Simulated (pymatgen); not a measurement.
# ZnIn₂S₄: X-ray and neutron lines compared

ZnIn₂S₄ (space group P3̄m1, No. 164); a = 3.850 Å and c = 24.680 Å. Both patterns were computed from this one structure by kinematic theory, for Mo Kα radiation (0.7107 Å) and neutrons of 1.909 Å (nuclear scattering alone). The axis Q = 4π sin θ/λ doesn’t depend on the wavelength, so lines of the same planes stand at the same place.

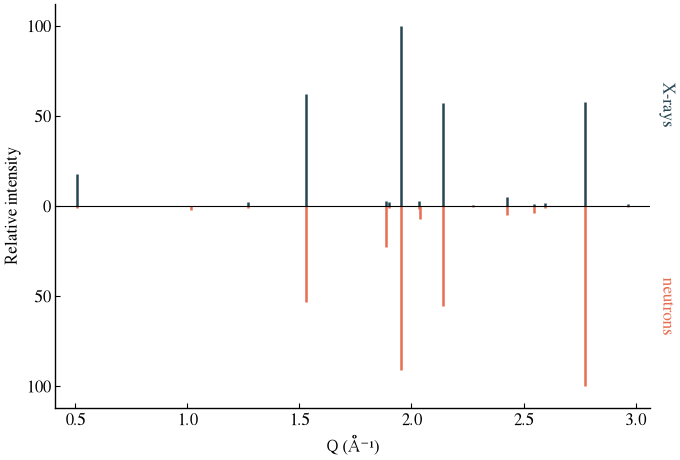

In the range that both cover, (102) (d = 3.219 Å) is the strongest line with X-rays and (108) (d = 2.264 Å) with neutrons. (108) goes from 58 % with X-rays to 100 % with neutrons. X-rays scatter from electrons, so In with 49 of them outweighs S with 16, and the atoms' scattering falls off towards high Q. Neutrons scatter from nuclei, without such a fall-off, and with scattering lengths that have nothing to do with the number of electrons: 4.1 fm for In, 5.7 fm for Zn and 2.8 fm for S. Both patterns are scaled to their strongest line in the range shown, and some weak lines are left out.

Measured cost of the runs behind these results (pymatgen, ZnIn2S4), all on 1 thread of Arm Neoverse V1, shared host:

| run | wall time |
| --- | --- |
| X-ray powder pattern | 1.5 s |
| neutron powder pattern | 1.5 s |
